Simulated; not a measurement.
# CH4FGaSi: a spread of methods and bases

Aim: run CH4FGaSi under a spread of inputs, and see what each costs and gives.

Computed with an electronic-structure code, Gaussian basis. Level: the settings change from run to run.

### Step 1. The molecule

The geometry comes from an earlier relaxation with PBE0-D4 in a triple-zeta def2 set; it is a stationary point, not always the lowest conformer.

8 atoms, charge 0, spin multiplicity 1.

Atoms are counted from 1 here; the program's logs count them from 0.

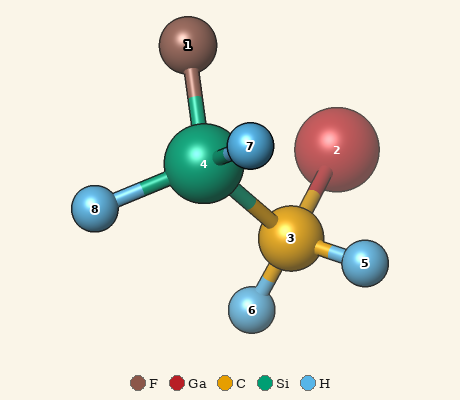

The geometry (fluorine brown, gallium red, carbon amber, silicon teal, hydrogen blue); atoms are numbered from 1 in the order of the file.

Coordinates:

| atom | x (Å) | y (Å) | z (Å) |
| --- | --- | --- | --- |
| F1 | -0.15750 | -1.69484 | 0.99539 |
| Ga2 | 0.53861 | 1.16374 | 2.09182 |
| C3 | 0.19797 | 0.91120 | 0.06146 |
| Si4 | -0.19876 | -0.82370 | -0.37347 |
| H5 | 1.10503 | 1.26126 | -0.44543 |
| H6 | -0.61979 | 1.59363 | -0.19877 |
| H7 | 0.79716 | -1.46112 | -1.27316 |
| H8 | -1.57062 | -1.00727 | -0.91374 |

### Step 2. BLYP/aug-cc-pVTZ

Options: coordinates scaled by 0.96, D3(BJ) dispersion, high accuracy.

in.yaml

```yaml
crystal:
  periodic: [false, false, false]
  atoms:
    - {symbol: F, position_ang: [-0.151199, -1.627043, 0.955575]}
    - {symbol: Ga, position_ang: [0.517068, 1.117190, 2.008148]}
    - {symbol: C, position_ang: [0.190051, 0.874751, 0.059005]}
    - {symbol: Si, position_ang: [-0.190808, -0.790756, -0.358532]}
    - {symbol: H, position_ang: [1.060826, 1.210806, -0.427614]}
    - {symbol: H, position_ang: [-0.594996, 1.529889, -0.190823]}
    - {symbol: H, position_ang: [0.765271, -1.402679, -1.222236]}
    - {symbol: H, position_ang: [-1.507797, -0.966975, -0.877188]}
basis:
  gaussian: {orbitals: aug-cc-pVTZ}
hamiltonian: {xc: {name: BLYP}, dispersion: d3bj}
accuracy: high
output: {forces: true}
```

The run is started by

```
> dft run in.yaml --threads 2 --pin off --events-out ev --progress --plain --max-ram 4352MiB
```

Log, cut to the lines that bear on the results:

```text
Functional definition: BLYP
  name "BLYP"
  cite "Becke, Phys. Rev. A 38, 3098 (1988) doi:10.1103/PhysRevA.38.3098"
  cite "Lee, Yang & Parr, Phys. Rev. B 37, 785 (1988) doi:10.1103/PhysRevB.37.785"
[...]
4402 factors; integrals over basis functions are off by at most 4.5e-9 eV
[...]
mean field -64079.60462247 eV, -2354.8820351599 hartree, gradient 1.3e-8 eV, S^2 0.000000; 0 other end points of the search recorded, 0 dependent functions left out
[...]
reference -64079.60468790 eV, -2354.8820375642 hartree; 32, 32 occupied and 261, 261 virtual orbitals, 4402 factors
Total energy: -64080.03389678 eV, -2354.8978106998 hartree
Atom 0 at    -0.151199    -1.627043     0.955575 Å, force     0.066930    -2.053614     3.022656 eV/Å
Atom 1 at     0.517068     1.117190     2.008148 Å, force     0.260444     0.310395     1.397804 eV/Å
Atom 2 at     0.190051     0.874751     0.059005 Å, force     0.116734     0.391676     0.300527 eV/Å
Atom 3 at    -0.190808    -0.790756    -0.358532 Å, force    -0.269333     0.332253    -2.204352 eV/Å
Atom 4 at     1.060826     1.210806    -0.427614 Å, force     1.408181     0.606848    -0.748750 eV/Å
Atom 5 at    -0.594996     1.529889    -0.190823 Å, force    -1.235850     1.116709    -0.370585 eV/Å
Atom 6 at     0.765271    -1.402679    -1.222236 Å, force     0.882519    -0.554604    -0.858952 eV/Å
Atom 7 at    -1.507797    -0.966975    -0.877188 Å, force    -1.229624    -0.149662    -0.538349 eV/Å
Dipole moment:     0.045591     0.346076    -0.137079 e Å
```

Wall time 55 s (2 threads of Arm Neoverse V1, shared host); peak memory 2.4 GiB.

Largest force 3.655 eV/Å, dipole 1.80 D.

### Step 3. PBE/aug-pcseg-2

This run has relativity set to scalar.

in.yaml

```yaml
crystal:
  periodic: [false, false, false]
  atoms:
    - {symbol: F, position_ang: [-0.157499, -1.694836, 0.995391]}
    - {symbol: Ga, position_ang: [0.538613, 1.163740, 2.091821]}
    - {symbol: C, position_ang: [0.197969, 0.911198, 0.061464]}
    - {symbol: Si, position_ang: [-0.198758, -0.823704, -0.373471]}
    - {symbol: H, position_ang: [1.105027, 1.261256, -0.445431]}
    - {symbol: H, position_ang: [-0.619787, 1.593634, -0.198774]}
    - {symbol: H, position_ang: [0.797158, -1.461124, -1.273163]}
    - {symbol: H, position_ang: [-1.570622, -1.007266, -0.913737]}
basis:
  gaussian: {orbitals: aug-pcseg-2}
hamiltonian: {xc: {name: PBE}, pseudopotentials: {relativity: scalar}}
output: {forces: true}
```

Launched as before.

Log, cut to the lines that bear on the results:

```text
Functional definition: PBE
  name "PBE"
  cite "Perdew, Burke & Ernzerhof, Phys. Rev. Lett. 77, 3865 (1996) doi:10.1103/PhysRevLett.77.3865"
  parent pbe
[...]
1421 factors; their error is unknown
[...]
mean field -64493.11754244 eV, -2370.0783546796 hartree, gradient 2.4e-5 eV, S^2 0.000000; 0 other end points of the search recorded, 0 dependent functions left out
[...]
reference -64493.11761277 eV, -2370.0783572639 hartree; 32, 32 occupied and 261, 261 virtual orbitals, 1421 factors
Total energy: -64493.11761277 eV, -2370.0783572639 hartree
Relativity: scalar
Atom 0 at    -0.157499    -1.694836     0.995391 Å, force     0.009207    -0.336322     0.482654 eV/Å
Atom 1 at     0.538613     1.163740     2.091821 Å, force     0.017600     0.030598     0.081928 eV/Å
Atom 2 at     0.197969     0.911198     0.061464 Å, force    -0.000835    -0.041456     0.051083 eV/Å
Atom 3 at    -0.198758    -0.823704    -0.373471 Å, force    -0.014366     0.221736    -0.372418 eV/Å
Atom 4 at     1.105027     1.261256    -0.445431 Å, force     0.167311     0.078058    -0.070499 eV/Å
Atom 5 at    -0.619787     1.593634    -0.198774 Å, force    -0.139659     0.137234    -0.026446 eV/Å
Atom 6 at     0.797158    -1.461124    -1.273163 Å, force     0.093866    -0.066789    -0.090320 eV/Å
Atom 7 at    -1.570622    -1.007266    -0.913737 Å, force    -0.133123    -0.023059    -0.055983 eV/Å
Dipole moment:     0.065101     0.400056    -0.071434 e Å
```

It took 9 s on 2 threads of Arm Neoverse V1, shared host; peak memory 0.48 GiB.

Largest force 0.588 eV/Å, dipole 1.98 D.

### Step 4. SVWN5/cc-pVTZ-DK

This run has multiplicity 3, restricted open-shell orbitals, a point charge of 1.00 e beside it.

Edit in.yaml of step 3 so:

```diff
@@ -12,4 +12,4 @@
 basis:
-  gaussian: {orbitals: aug-pcseg-2}
-hamiltonian: {xc: {name: PBE}, pseudopotentials: {relativity: scalar}}
-output: {forces: true}
+  gaussian: {orbitals: cc-pVTZ-DK, point_charges: [{charge: 1.00, position_ang: [4.650, -0.456, -0.356]}]}
+magnetization: {spin_polarized: false, initial_magnetization: 2}
+hamiltonian: {xc: {name: SVWN5}}
```

Same command.

Log:

```text
Functional definition: SVWN5
  name "SVWN5"
  cite "Dirac, Proc. Camb. Phil. Soc. 26, 376 (1930) doi:10.1017/S0305004100016108"
  cite "Slater, Phys. Rev. 81, 385 (1951) doi:10.1103/PhysRev.81.385"
  cite "Vosko, Wilk & Nusair, Can. J. Phys. 58, 1200 (1980) doi:10.1139/p80-159"
  exchange = slater_x
  correlation = vwn5_c
1190 factors; their error is unknown
mean field evaluation 1: about -64452.8610 eV, gradient 7.8e1 eV
mean field evaluation 2: about -64339.9165 eV, gradient 1.6e2 eV
mean field evaluation 4: about -64456.1636 eV, gradient 3.9e1 eV
mean field evaluation 8: about -64467.7224 eV, gradient 1.4e0 eV
mean field evaluation 16: about -64467.6970 eV, gradient 2.6e-2 eV
mean field evaluation 32: about -64467.6970 eV, gradient 4.9e-6 eV
mean field evaluation 64: about -64452.0329 eV, gradient 6.4e1 eV
mean field -64467.69697029 eV, -2369.1441658837 hartree, gradient 4.9e-6 eV, S^2 2.000000; 3 other end points of the search recorded, 0 dependent functions left out
reference -64467.69700878 eV, -2369.1441672980 hartree; 33, 31 occupied and 160, 162 virtual orbitals, 1190 factors
Total energy: -64467.69700878 eV, -2369.1441672980 hartree
Relativity: scalar
```

Wall time 9 s (2 threads of Arm Neoverse V1, shared host); peak memory 0.38 GiB.

### Step 5. r2SCAN0/aug-pcseg-2

This run has the search for lower states set to light.

Edit in.yaml of step 4 so:

```diff
@@ -12,4 +12,5 @@
 basis:
-  gaussian: {orbitals: cc-pVTZ-DK, point_charges: [{charge: 1.00, position_ang: [4.650, -0.456, -0.356]}]}
-magnetization: {spin_polarized: false, initial_magnetization: 2}
-hamiltonian: {xc: {name: SVWN5}}
+  gaussian: {orbitals: aug-pcseg-2}
+hamiltonian: {xc: {name: r2SCAN0}}
+scf: {lower_state_search: light}
+output: {forces: true}
```

Launched as before.

Log, cut to the lines that bear on the results:

```text
Functional definition: r2SCAN0
  name "r2SCAN0"
  cite "Bursch, Neugebauer, Ehlert & Grimme, J. Chem. Phys. 156, 134105 (2022) doi:10.1063/5.0086040"
  cite "Furness, Kaplan, Ning, Perdew & Sun, J. Phys. Chem. Lett. 11, 8208 (2020) doi:10.1021/acs.jpclett.0c02405"
  cite "Furness, Kaplan, Ning, Perdew & Sun, J. Phys. Chem. Lett. 11, 9248 (2020) doi:10.1021/acs.jpclett.0c03077"
  parent r2scan
[...]
1459 factors; their error is unknown
[...]
mean field -64074.84067189 eV, -2354.7069632051 hartree, gradient 1.6e-5 eV, S^2 0.000000; 0 other end points of the search recorded, 0 dependent functions left out
[...]
reference -64074.84069127 eV, -2354.7069639171 hartree; 32, 32 occupied and 261, 261 virtual orbitals, 1459 factors
Total energy: -64074.84069127 eV, -2354.7069639171 hartree
Atom 0 at    -0.157499    -1.694836     0.995391 Å, force    -0.006074     0.202586    -0.295091 eV/Å
Atom 1 at     0.538613     1.163740     2.091821 Å, force    -0.029889    -0.031333    -0.165897 eV/Å
Atom 2 at     0.197969     0.911198     0.061464 Å, force     0.010252     0.036008     0.023046 eV/Å
Atom 3 at    -0.198758    -0.823704    -0.373471 Å, force     0.003020    -0.130080     0.185130 eV/Å
Atom 4 at     1.105027     1.261256    -0.445431 Å, force    -0.147962    -0.046574     0.075440 eV/Å
Atom 5 at    -0.619787     1.593634    -0.198774 Å, force     0.135519    -0.101250     0.034898 eV/Å
Atom 6 at     0.797158    -1.461124    -1.273163 Å, force    -0.100920     0.058111     0.089208 eV/Å
Atom 7 at    -1.570622    -1.007266    -0.913737 Å, force     0.136053     0.012531     0.053266 eV/Å
Dipole moment:     0.053173     0.388089    -0.137657 e Å
```

Run time: 25 s. Hardware: 2 threads of Arm Neoverse V1, shared host; peak memory 1.1 GiB.

Largest force 0.358 eV/Å, dipole 1.99 D.

### Step 6. LC-wPBE/ANO-RCC-VTZP

Edit in.yaml of step 5 so:

```diff
@@ -12,5 +12,4 @@
 basis:
-  gaussian: {orbitals: aug-pcseg-2}
-hamiltonian: {xc: {name: r2SCAN0}}
-scf: {lower_state_search: light}
+  gaussian: {orbitals: ANO-RCC-VTZP}
+hamiltonian: {xc: {name: LC-wPBE}}
 output: {forces: true}
```

Launched as before.

Log, cut to the lines that bear on the results:

```text
Functional definition: LC-wPBE
  name "LC-wPBE"
  cite "Vydrov & Scuseria, J. Chem. Phys. 125, 234109 (2006) doi:10.1063/1.2409292"
  cite "Heyd & Scuseria, J. Chem. Phys. 120, 7274 (2004) doi:10.1063/1.1668634"
  cite "Ernzerhof & Perdew, J. Chem. Phys. 109, 3313 (1998) doi:10.1063/1.476928"
  cite "Perdew, Burke & Ernzerhof, Phys. Rev. Lett. 77, 3865 (1996) doi:10.1103/PhysRevLett.77.3865"
  parent pbe
[...]
1441 factors; their error is unknown
467 factors; integrals over basis functions are off by at most 4.5e-5 eV
[...]
mean field -64604.94685627 eV, -2374.1880061621 hartree, gradient 7.7e-5 eV, S^2 0.000000; 0 other end points of the search recorded, 0 dependent functions left out
[...]
reference -64604.94685628 eV, -2374.1880061624 hartree; 32, 32 occupied and 161, 161 virtual orbitals, 1441 factors
Total energy: -64604.94685628 eV, -2374.1880061624 hartree
Relativity: scalar
Atom 0 at    -0.157499    -1.694836     0.995391 Å, force     0.003202    -0.172707     0.238063 eV/Å
Atom 1 at     0.538613     1.163740     2.091821 Å, force    -0.055676    -0.056064    -0.311033 eV/Å
Atom 2 at     0.197969     0.911198     0.061464 Å, force     0.039253     0.057723     0.192591 eV/Å
Atom 3 at    -0.198758    -0.823704    -0.373471 Å, force     0.007199     0.243410    -0.255480 eV/Å
Atom 4 at     1.105027     1.261256    -0.445431 Å, force    -0.090079    -0.042410     0.041874 eV/Å
Atom 5 at    -0.619787     1.593634    -0.198774 Å, force     0.076161    -0.074402     0.018071 eV/Å
Atom 6 at     0.797158    -1.461124    -1.273163 Å, force    -0.065369     0.036946     0.049404 eV/Å
Atom 7 at    -1.570622    -1.007266    -0.913737 Å, force     0.085309     0.007504     0.026509 eV/Å
Dipole moment:     0.053310     0.395540    -0.146005 e Å
```

It took 16 s on 2 threads of Arm Neoverse V1, shared host; peak memory 0.54 GiB.

Largest force 0.353 eV/Å, dipole 2.04 D.

(Continued in part 2 of 2.)
